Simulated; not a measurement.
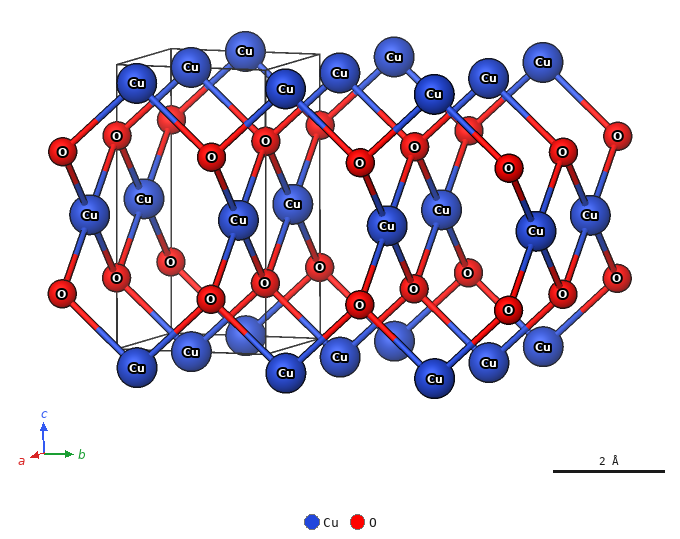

The input geometry (ball-and-stick view of the cell of the calculation, repeated 2 × 3 × 1, seen slightly off an axis). An atom can appear more than once, as a periodic image. Near neighbours in the periodic cell (some may lie outside the picture): Cu has 4 O at 1.94 Å; O has 4 Cu at 1.94 Å.

Single-point calculation, with input and output: CuO (part 1 of 2)

The run: single-point calculation of CuO (4 atoms in the cell). Method and program: DFT r2SCAN, scalar-relativistic, plane waves, PAW, spin-polarised.

The structure derives from a Materials Project entry. Figures and captions count atoms from 1; the log counts them from 0 in places.

Input
```yaml
crystal:
  lattice:
    - [2.8795009639, 0.0, 0.0]
    - [0.039072758, 2.8792794796, 0.0]
    - [0.0174953863, 0.0172449008, 5.1763391994]
  atoms:
    - { symbol: Cu, position: [0.5, 0.0, 0.5], spin: -1.0 }
    - { symbol: Cu, position: [0.0, 0.5, 0.0], spin: 1.0 }
    - { symbol: O, position: [0.00157603, 0.99832822, 0.2501129] }
    - { symbol: O, position: [0.99842397, 0.00167178, 0.7498871] }
basis:
  ecutwfc: 500
kpoints:
  mp_grid: { grid: [6, 6, 4] }
hamiltonian:
  xc: r2scan
scf:
  occupations: { method: gaussian, width: 0.1 }
  lower_state_search: "off"
output:
  forces: true
  stress: true
  eigenvalues: true
  populations: true
magnetization:
  spin_polarized: true
```

Command:
```bash
dft run input.yaml --threads 2 --pin off --max-ram 5120MiB --backend cpu --events-out ev --progress --plain --runs-dir out
```

The program's output
```
Engine: dft, x86_64-unknown-linux-gnu
Pseudopotentials: kind: paw
Pseudopotential: Cu, paw, valence charge 19, recommended cutoff 500 eV (meta_gga), Cu.paw
Pseudopotential: O, paw, valence charge 6, recommended cutoff 500 eV (meta_gga), O.paw
Functional definition: r2SCAN
  parameter k0 = 0.174
  parameter k1 = 0.065
  parameter a1 = 4.9479
  exchange = r2scan_x(k0 = k0, k1 = k1, a1 = a1)
  correlation = r2scan_c
Crystal: 4 atoms, lattice volume = 42.916 Å³
Basis set: ecut = 500 eV, 1087 PW (Γ), exchange–correlation on 96×96×160 points (64 copies of the dense FFT grid, shifted against one another)
Bands: 32, of which v1, the nominal top of the filled ones, is band 25 counted from 1 (24 counted from 0)
Symmetry: 2 space group operations
Space group: P-1 (ITA 2), of the structure as read, at distance tolerance 3.5e-5 Å
Magnetic group: BNS 2.4 (UNI 4), of the structure as read, at distance tolerance 3.5e-5 Å
k-points: 76 of 144
Non-local potential: Cu, projectors of the file, l = 0: 3, l = 1: 2, l = 2: 3, l = 3: 1
Non-local potential: O, projectors of the file, l = 0: 2, l = 1: 2, l = 2: 1
PAW form: soft (Blöchl's): semilocal exchange-correlation on the pseudo side does not see the compensation charge
PAW frozen core: Cu, regenerated for the run's functional (the file was generated under x = pbe(κ = 0.804, μ = 0.2195149727645171), c = pbe(β = 0.06672455060314922))
PAW frozen core: O, regenerated for the run's functional (the file was generated under x = pbe(κ = 0.804, μ = 0.2195149727645171), c = pbe(β = 0.06672455060314922))
PAW one-centre angular grid: Cu, 590 points (default); XC on 160 Gauss nodes
PAW one-centre angular grid: O, 302 points (default); XC on 160 Gauss nodes
Initial density: superposition of atomic densities (chi_scale 0.1, normalization cell, long waves kept (reshape's long-wave potential 0.00 eV rms))
Starting moments: Σ|m| = 2 μB on 2 of 4 sites
Starting magnetic order: compensated ferrimagnet; no operation exchanges its spin sublattices
Initial wavefunctions: pseudopotential atomic-orbital guess
Functional: x = r2scan, c = r2scan; τ floored in thin density (d = 2e-4 eV/Å³)
iter 1 solved again at ethr=7.44e-4 eV; its pass at ethr=3.10e-3 eV (dr2=3.72e-1 eV) is discarded
```
